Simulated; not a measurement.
# Electron–phonon renormalisation of the gap of YN, part 2 of 4

Aim: by how much do lattice vibrations shift the gap of YN at 0 K and on heating?

DFT PBE, scalar-relativistic, plane waves, PAW; PAW set soft_1.

So far, gap on the ground-state mesh (eV): step 2 (the cell as tabulated) 0.177; step 3 (curvature at the band edges) 0.177.

## (5) Phonons

The input, input.yaml:

```yaml
crystal:
  lattice:
    - [0.0, 2.4385, 2.4385]
    - [2.4385, 0.0, 2.4385]
    - [2.4385, 2.4385, 0.0]
  atoms:
    - { symbol: "Y", position: [0.0, 0.0, 0.0] }
    - { symbol: "N", position: [0.5, 0.5, 0.5] }
kpoints:
  mp_grid: { grid: [12, 12, 12] }
hamiltonian:
  xc: pbe
  pseudopotentials: { kind: paw, paw: { folder: soft_1 } }
scf:
  occupations: { method: fixed }
output:
  eigenvalues: true
phonons:
  method: dfpt
  qmesh: [3, 3, 3]
  temperatures: { t_max: 1000, t_step: 50 }
  qpath:
    path:
      - [[0.0, 0.0, 0.0], [0.5, 0.0, 0.5], [0.625, 0.25, 0.625]]
      - [[0.375, 0.375, 0.75], [0.0, 0.0, 0.0], [0.5, 0.5, 0.5], [0.5, 0.25, 0.75], [0.5, 0.0, 0.5]]
    npoints: 10
```

The run is started by

```bash
> dft run input.yaml --threads 4 --pin off --max-ram 10240MiB --backend cpu --events-out ev --progress --plain --runs-dir out
```

Numbers of over 12 decimals in the logs are rounded to 6 here.

Log:

```text
[...]
Crystal: 2 atoms, lattice volume = 29.000 Å³
Basis set: ecut = 420 eV, 537 PW (Γ), exchange–correlation on 48×48×48 points (8 copies of the dense FFT grid, shifted against one another)
Bands: 12, of which v1, the nominal top of the filled ones, is band 8 counted from 1 (7 counted from 0)
Symmetry: 48 space group operations
k-points: 72 of 1728
[...]
SCF iter   1: F=—  HF=-4236.236706 eV  |F-HF|=—  |Δ(HF+E_count)|=         —  Δρ=4.89e-2  dr2=9.54e-1  ethr=3.10e-3  ⟨swp⟩=4.0  Hψ=4144  notcnv=0  defer=99
[...]
SCF iter   8: F=-4236.098589 eV  HF=-4236.098589 eV  |F-HF|=3.64e-12  |Δ(HF+E_count)|=  7.37e-10  Δρ=2.30e-7  dr2=5.81e-12  ethr=1.00e-12  ⟨swp⟩=5.1  Hψ=5112  notcnv=0
SCF 1 converged in 8 iterations: F = -4236.098589 eV  dr2 = 5.81e-12
[...]
k-points: 163 of 1728 (irreducible under 8 space group operations, time reversal used)
[...]
SCF iter   1: F=—  HF=-4236.098589 eV  |F-HF|=—  |Δ(HF+E_count)|=         —  Δρ=4.22e-7  dr2=5.63e-11  ethr=4.28e-8  ⟨swp⟩=3.1  Hψ=14799  notcnv=0  defer=251
eigensolver tolerance schedule: the retry pair's looser diagonalisation over-reported the residual by 121534.51 of it (diagonalisation noise at an unbounded share of the residual, at the tolerance the schedule requests for it); recorded, not acted on — ethr = c·dr2/N_el stays at c = 1.0e-1
[...]
SCF iter   2: F=—  HF=-4236.098589 eV  |F-HF|=—  |Δ(HF+E_count)|=   3.97e-7  Δρ=8.72e-7  dr2=2.39e-10  ethr=1.00e-12  ⟨swp⟩=5.9  Hψ=8713  notcnv=0
SCF iter   3: F=-4236.098589 eV  HF=-4236.098589 eV  |F-HF|=1.73e-11  |Δ(HF+E_count)|=  4.37e-11  Δρ=3.13e-7  dr2=2.54e-11  ethr=1.00e-12  ⟨swp⟩=1.0  Hψ=4959  notcnv=0
SCF 2 converged in 3 iterations: F = -4236.098589 eV  dr2 = 2.54e-11
[...]
Bands: 9, of which v1, the nominal top of the filled ones, is band 8 counted from 1 (7 counted from 0)
k-points: 280
[...]
Eigensolver: Dense (280 Hₖ)
SCF iter   1: F=—  HF=-4236.098259 eV  |F-HF|=—  |Δ(HF+E_count)|=         —  Δρ=1.38e-4  dr2=1.81e-6  ethr=1.00e-1
[...]
SCF iter   4: F=-4236.098261 eV  HF=-4236.098261 eV  |F-HF|=1.81e-9  |Δ(HF+E_count)|=   9.76e-8  Δρ=4.30e-6  dr2=1.74e-9  ethr=2.96e-9
SCF 1 converged in 4 iterations: F = -4236.098261 eV  dr2 = 1.74e-9
[...]
DFPT response loops at q = (0, 0, 0.333333) (fractional): preconditioner auto → Resta (q_TF=auto, 2.471 Å⁻¹)  ε∞=18.4 (no band partly filled); β = 1.00, the filter's whole step (`scf.mixing.beta` (0.50) is not read by the response loops at its default; to damp them type it under 1.00, their step now; it binds the ground state too); Broyden in place of MSR1
[...]
SCF converged after 8 iterations
Free energy (F): -4236.098589 eV
[...]
Internal energy: -4236.098589 eV  (E = F + TS)
E sigma→0 (E₀):  -4236.098589 eV
Fermi energy:    12.122782 eV
[...]
--- Band table (eV; the first three rows and the last of 72) ---
  k-point 0: bands = [... 4 lower, -0.7860, 12.1228, 12.1228, 12.1228, 15.2776, 15.2776, 15.2776, 16.3591]
  k-point 1: bands = [... 4 lower, -0.6623, 11.6695, 11.8755, 11.8755, 15.3360, 15.4520, 15.4520, 16.7711]
  k-point 2: bands = [... 4 lower, -0.3320, 10.7094, 11.3253, 11.3253, 15.4787, 15.9252, 15.9252, 17.7224]
  k-point 71: bands = [... 4 lower, 0.1262, 9.9619, 10.5864, 10.5864, 16.1461, 16.1461, 19.4962, 20.1128]
--- Phonons (Γ-DFPT): 2 representative perturbations + reference (Σ response iterations 6) ---
  ASR residual: 1.376e-4 → 0.000e0 eV/Å²; symmetrization residual: 3.947e-7 eV/Å²
  ASR residual per site (eV/Å²): 7.52e-5 1.38e-4
  Γ frequencies (cm⁻¹): 0.00 0.00 0.00 178.45 178.45 178.45
  Unit cell's response to a homogeneous field: 3 representative field directions (Σ response iterations 15)
  ε∞ (high-frequency dielectric tensor):
       13.289185     0.000000    -0.000000
        0.000000    13.289185     0.000000
       -0.000000     0.000000    13.289185
  ε⁰ (static dielectric tensor): not given — the deck does not say what the cell's rigid motions are, and on a molecule in a box or a wire the rigid rotations would enter the sum over the modes at Γ. For a crystal or a slab, whose only rigid motions are the translations, set phonons.rigid_motions: translations.
  Born effective charges Z* (e; rows j = field, columns β = displacement):
    site 0:
         4.61722    0.00000   -0.00000
         0.00000    4.61722   -0.00000
         0.00000   -0.00000    4.61722
    site 1:
        -4.61722   -0.00000    0.00000
        -0.00000   -4.61722    0.00000
        -0.00000    0.00000   -4.61722
  Z* charge neutrality: 6.703e-4 e pre-enforcement
  solved inside a basis spanned on the 12×12×12 k-mesh, on 14×14×14 k-points transformed towards the longest dipole: ε∞ is read to err by 4.3e-2, Z* by 1.8e-2 e; Z* is corrected for what the basis lacks
  optical modes at Γ without the LO–TO term, one row a degenerate level:
      ω (cm⁻¹)  modes    IR ((D/Å)²/amu)
        178.45      3           121.9381
  optical modes at Γ + LO–TO along q̂ = [1.0000, 0.0000, 0.0000]:
      ω (cm⁻¹)  modes    IR ((D/Å)²/amu)
        178.45      2            81.2921
        506.75      1            40.6460
  optical modes at Γ + LO–TO along q̂ = [0.0000, 1.0000, 0.0000]:
      ω (cm⁻¹)  modes    IR ((D/Å)²/amu)
        178.45      2            81.2921
        506.75      1            40.6460
  optical modes at Γ + LO–TO along q̂ = [0.0000, 0.0000, 1.0000]:
      ω (cm⁻¹)  modes    IR ((D/Å)²/amu)
        178.45      2            81.2921
        506.75      1            40.6460
--- Phonons (arbitrary-q DFPT): 4 irreducible q on the 3×3×3 mesh ---
  q = [0.0000, 0.0000, 0.0000] (star 1, of the zone-centre solve; hermiticity 5.57e-7, symmetrization 3.65e-13): -0.00 -0.00 0.00 178.45 178.45 178.45
  q = [0.0000, 0.0000, 0.3333] (star 8, 2 solved perturbations on 936 of 1728 k-point pairs; hermiticity 8.17e-8, symmetrization 7.57e-10): 123.57 123.57 259.35 350.28 350.28 557.94
  q = [0.0000, 0.3333, 0.3333] (star 6, 4 solved perturbations in 1608 linear systems a pass and spin channel, the states on 510 of 1728 k-point pairs; hermiticity 1.42e-7, symmetrization 5.77e-9): 148.78 148.78 218.41 283.34 283.34 496.57
[...]
sum rule: each row above includes the acoustic sum rule's correction from the zone centre's row sums; it moved no ω² by more than (1.63 cm⁻¹)²
  mesh force constants: q→R imaginary residual 0.00e0; ASR residual 1.376e-4 → 0.000e0 eV/Å²; symmetrization residual 7.105e-15 eV/Å²
  interpolated dispersion: 63 rows × 6 modes
  density of states and harmonic sums: on the 24×24×24 q-mesh, interpolated from the force constants of a 3×3×3 supercell (with the dipole–dipole term)
  largest difference from the sums on the solved wave vectors: F 1.84e-2 eV, S 2.81e-5 and C_V 9.44e-6 eV/K
  zero-point energy: 0.107914 eV/cell   skipped modes (ω ≤ 0): 3   left out of the sums: 3.62e-5 of the cell's modes: C_V's classical limit lies that fraction below 3 k_B per atom; for a crystal, a wire or a layer, F and S can be off by more, and a phonons.interpolated_qmesh denser along its periods is the remedy for the sampling
```

The job ended after 48 s (4 threads of Arm Neoverse V2, shared host; peak memory 1.1 GiB).

Numbers from this step:

```yaml
eps_static_absent: rigid_motions_undeclared
lowest_on_path: 0 cm⁻¹
zero_point_energy: 0.1079 eV/cell
unstable_on_mesh: no
share_imaginary: 0
highest_frequency: 577.3 cm⁻¹
mean_frequency: 290.1 cm⁻¹
debye_temperature_moment2: 592 K, from the second moment of the spectrum
log_mean_frequency: 259.1 cm⁻¹
```

LO-TO term included. The phonon branches at the labelled points (cm⁻¹):

```csv
point,branch 1,branch 2,branch 3,branch 4,branch 5,branch 6
Γ,0,0,0,178,178,507
X,163,163,226,301,301,427
U,160,217,222,347,416,432
jump to K,160,217,222,347,416,432
Γ,0,0,0,178,178,507
L,145,145,309,397,397,578
W,201,206,206,394,394,422
X,163,163,226,301,301,427
```

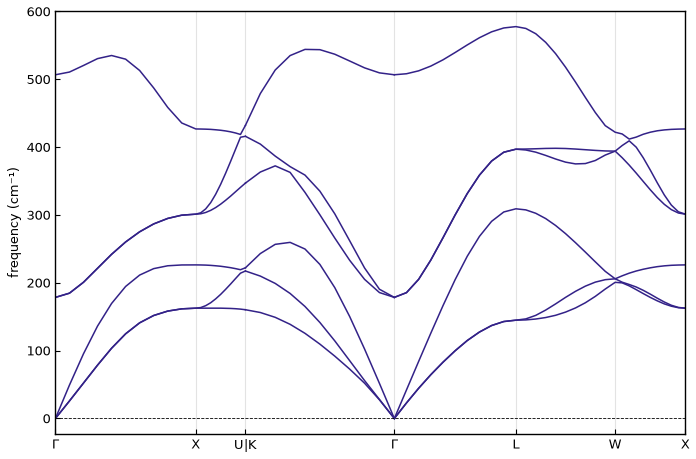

Phonon branches along the path.

The phonon density of states has structure finer than the step of the table below, so its rows give means over 25 cm⁻¹, whole bins alone (the curve runs from 2.5 to 578 cm⁻¹). Peaks (cm⁻¹: height): 162.5: 0.0367, 227.5: 0.0227, 372.5: 0.0313, 397.5: 0.0252, 537.5: 0.0179.

Tetrahedra on 24 24 24, mean over bins of 5 cm⁻¹. Phonon density of states against wavenumber; means over each step:

```csv
wavenumber (cm⁻¹),phonon density of states (1/cm⁻¹/cell)
25,2.4e-4
50,0.00105
75,0.00266
100,0.00558
125,0.0119
150,0.0302
175,0.0222
200,0.0122
225,0.0144
250,0.0155
275,0.0112
300,0.0103
325,0.0113
350,0.0151
375,0.0228
400,0.0134
425,0.00323
450,0.00402
475,0.00458
500,0.00576
525,0.0118
550,0.00943
```

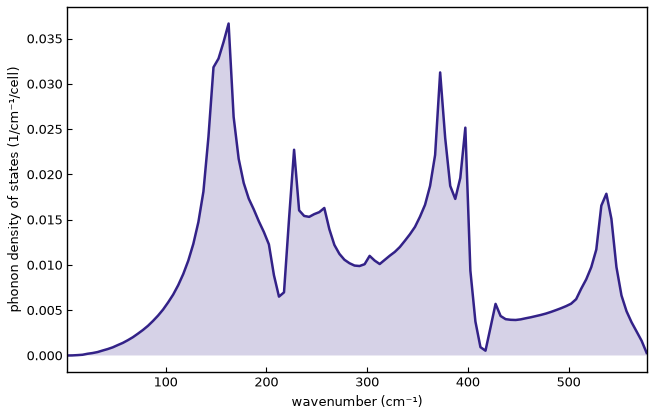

Phonon density of states, plotted against wavenumber.

## (6) The crystal at rest

The undisplaced cell with the same mesh and settings, so that errors cancel in the differences.

System of this step: YN. The cell holds 54 atoms: 27 Y and 27 N. Cell: a = 10.346 Å, b = 10.346 Å, c = 10.346 Å, α = 60.0°, β = 60.0°, γ = 60.0°. It derives from YN, repeated 3×3×3.

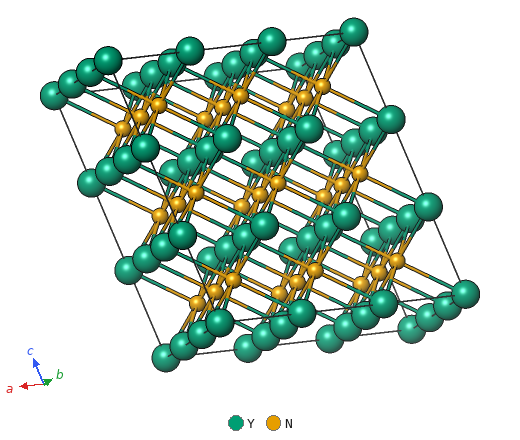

The cell of this step (yttrium teal, nitrogen orange). Bonds to atoms that aren't drawn are left out. Some periodic images of atoms are drawn too.

The input, input.yaml:

```yaml
crystal:
  lattice:
    - [0.0, 7.3155, 7.3155]
    - [7.3155, 0.0, 7.3155]
    - [7.3155, 7.3155, 0.0]
  atoms:
    - { symbol: "Y", position: [0.0, 0.0, 0.0] }
    - { symbol: "Y", position: [0.3333333333, 0.0, 0.0] }
    - { symbol: "Y", position: [0.6666666667, 0.0, 0.0] }
    - { symbol: "Y", position: [0.0, 0.3333333333, 0.0] }
    - { symbol: "Y", position: [0.3333333333, 0.3333333333, 0.0] }
    - { symbol: "Y", position: [0.6666666667, 0.3333333333, 0.0] }
    - { symbol: "Y", position: [0.0, 0.6666666667, 0.0] }
    - { symbol: "Y", position: [0.3333333333, 0.6666666667, 0.0] }
    - { symbol: "Y", position: [0.6666666667, 0.6666666667, 0.0] }
    - { symbol: "Y", position: [0.0, 0.0, 0.3333333333] }
    - { symbol: "Y", position: [0.3333333333, 0.0, 0.3333333333] }
    - { symbol: "Y", position: [0.6666666667, 0.0, 0.3333333333] }
    - { symbol: "Y", position: [0.0, 0.3333333333, 0.3333333333] }
    - { symbol: "Y", position: [0.3333333333, 0.3333333333, 0.3333333333] }
    - { symbol: "Y", position: [0.6666666667, 0.3333333333, 0.3333333333] }
    - { symbol: "Y", position: [0.0, 0.6666666667, 0.3333333333] }
    - { symbol: "Y", position: [0.3333333333, 0.6666666667, 0.3333333333] }
    - { symbol: "Y", position: [0.6666666667, 0.6666666667, 0.3333333333] }
    - { symbol: "Y", position: [0.0, 0.0, 0.6666666667] }
    - { symbol: "Y", position: [0.3333333333, 0.0, 0.6666666667] }
    - { symbol: "Y", position: [0.6666666667, 0.0, 0.6666666667] }
    - { symbol: "Y", position: [0.0, 0.3333333333, 0.6666666667] }
    - { symbol: "Y", position: [0.3333333333, 0.3333333333, 0.6666666667] }
    - { symbol: "Y", position: [0.6666666667, 0.3333333333, 0.6666666667] }
    - { symbol: "Y", position: [0.0, 0.6666666667, 0.6666666667] }
    - { symbol: "Y", position: [0.3333333333, 0.6666666667, 0.6666666667] }
    - { symbol: "Y", position: [0.6666666667, 0.6666666667, 0.6666666667] }
    - { symbol: "N", position: [0.1666666667, 0.1666666667, 0.1666666667] }
    - { symbol: "N", position: [0.5, 0.1666666667, 0.1666666667] }
    - { symbol: "N", position: [0.8333333333, 0.1666666667, 0.1666666667] }
    - { symbol: "N", position: [0.1666666667, 0.5, 0.1666666667] }
    - { symbol: "N", position: [0.5, 0.5, 0.1666666667] }
    - { symbol: "N", position: [0.8333333333, 0.5, 0.1666666667] }
    - { symbol: "N", position: [0.1666666667, 0.8333333333, 0.1666666667] }
    - { symbol: "N", position: [0.5, 0.8333333333, 0.1666666667] }
    - { symbol: "N", position: [0.8333333333, 0.8333333333, 0.1666666667] }
    - { symbol: "N", position: [0.1666666667, 0.1666666667, 0.5] }
    - { symbol: "N", position: [0.5, 0.1666666667, 0.5] }
    - { symbol: "N", position: [0.8333333333, 0.1666666667, 0.5] }
    - { symbol: "N", position: [0.1666666667, 0.5, 0.5] }
    - { symbol: "N", position: [0.5, 0.5, 0.5] }
    - { symbol: "N", position: [0.8333333333, 0.5, 0.5] }
    - { symbol: "N", position: [0.1666666667, 0.8333333333, 0.5] }
    - { symbol: "N", position: [0.5, 0.8333333333, 0.5] }
    - { symbol: "N", position: [0.8333333333, 0.8333333333, 0.5] }
    - { symbol: "N", position: [0.1666666667, 0.1666666667, 0.8333333333] }
    - { symbol: "N", position: [0.5, 0.1666666667, 0.8333333333] }
    - { symbol: "N", position: [0.8333333333, 0.1666666667, 0.8333333333] }
    - { symbol: "N", position: [0.1666666667, 0.5, 0.8333333333] }
    - { symbol: "N", position: [0.5, 0.5, 0.8333333333] }
    - { symbol: "N", position: [0.8333333333, 0.5, 0.8333333333] }
    - { symbol: "N", position: [0.1666666667, 0.8333333333, 0.8333333333] }
    - { symbol: "N", position: [0.5, 0.8333333333, 0.8333333333] }
    - { symbol: "N", position: [0.8333333333, 0.8333333333, 0.8333333333] }
kpoints:
  mp_grid: { grid: [2, 2, 2] }
hamiltonian:
  xc: pbe
  pseudopotentials: { kind: paw, paw: { folder: soft_1 } }
scf:
  occupations: { method: gaussian, width: 0.01 }
  n_extra_bands: 13
output:
  stress: true
  eigenvalues: true
  eigenstates:
    kpoints: [[0.0, 0.0, 0.0], [0.0, 0.5, 0.5], [0.5, 0.0, 0.5], [0.5, 0.5, 0.0]]
```

Log:

```text
[...]
Crystal: 54 atoms, lattice volume = 783.001 Å³
Basis set: ecut = 420 eV, 15353 PW (Γ)
Bands: 229, of which v1, the nominal top of the filled ones, is band 216 counted from 1 (215 counted from 0)
Symmetry: 1296 space group operations
[...]
k-points: 3 of 8
[...]
SCF iter   1: F=—  HF=-114378.273697 eV  |F-HF|=—  |Δ(HF+E_count)|=         —  Δρ=4.94e-2  dr2=2.62e1  ethr=3.10e-3  ⟨swp⟩=4.7  Hψ=2774  notcnv=0
[...]
SCF iter   8: F=-114374.411367 eV  HF=-114374.411367 eV  |F-HF|=1.14e-9  |Δ(HF+E_count)|=   3.24e-8  Δρ=6.43e-7  dr2=1.43e-9  ethr=1.14e-11  ⟨swp⟩=1.7  Hψ=1986  notcnv=0
SCF 1 converged in 8 iterations: F = -114374.411367 eV  dr2 = 1.43e-9
[...]
SCF converged after 8 iterations
Free energy (F): -114374.411367 eV
[...]
Internal energy: -114374.411367 eV  (E = F + TS)
E sigma→0 (E₀):  -114374.411367 eV
Fermi energy:    12.219723 eV
[...]
--- Stress (GPa, compression-positive) ---
        3.134033       0.000000       0.000000
       -0.000000       3.134033      -0.000000
        0.000000       0.000000       3.134033
  P = ⅓ Tr σ = 3.1340 GPa (31.340 kbar)
--- Band table (eV) ---
  k-point 0: bands = [... 212 lower, 11.6448, 12.1395, 12.1395, 12.1395, 12.8341, 12.8341, 12.8341, 12.8341, ... 9 higher]
  k-point 1: bands = [... 212 lower, 11.3391, 11.3391, 11.3391, 11.3391, 13.6863, 13.6863, 13.6863, 13.6863, ... 9 higher]
  k-point 2: bands = [... 212 lower, 11.7582, 11.7582, 11.7582, 11.7582, 12.2999, 14.2310, 14.2310, 14.5404, ... 9 higher]
```

Elapsed: 26 s, on 4 threads; peak memory 3.7 GiB; 1.7 min of CPU time.

This step gave:

```yaml
free_energy: -114374.4114 eV
pressure: 3.134 GPa
energy_per_atom: -2118.0447 eV
```

From the run's Fermi level; bands 1 to 216 are filled. Levels at the listed points:

```csv
k1,k2,k3,band 214 (eV),band 215 (eV),band 216 (eV),band 217 (eV),band 218 (eV),band 219 (eV)
0,0,0,-0.0802,-0.0802,-0.0802,0.6144,0.6144,0.6144
0,0.5,0.5,-0.4615,-0.4615,-0.4615,0.0802,2.011,2.011
0.5,0,0.5,-0.4615,-0.4615,-0.4615,0.0802,2.011,2.011
0.5,0.5,0,-0.4615,-0.4615,-0.4615,0.0802,2.011,2.011
```

The run ends at a pressure of 3.13 GPa.

(Continued in part 3 of 4.)

[Launcher and loader lines and one remark on files are left out of these logs.]

[Logs are printed without paths, hosts, clocks, repeated set-up lines and the standing remarks that a program may print on its own settings, such as how far it seeks lower states.]

[Hosts, paths, dates, database ids (printed as entryN), source tags and the programs' standing remarks are cut or masked in the printed files.]
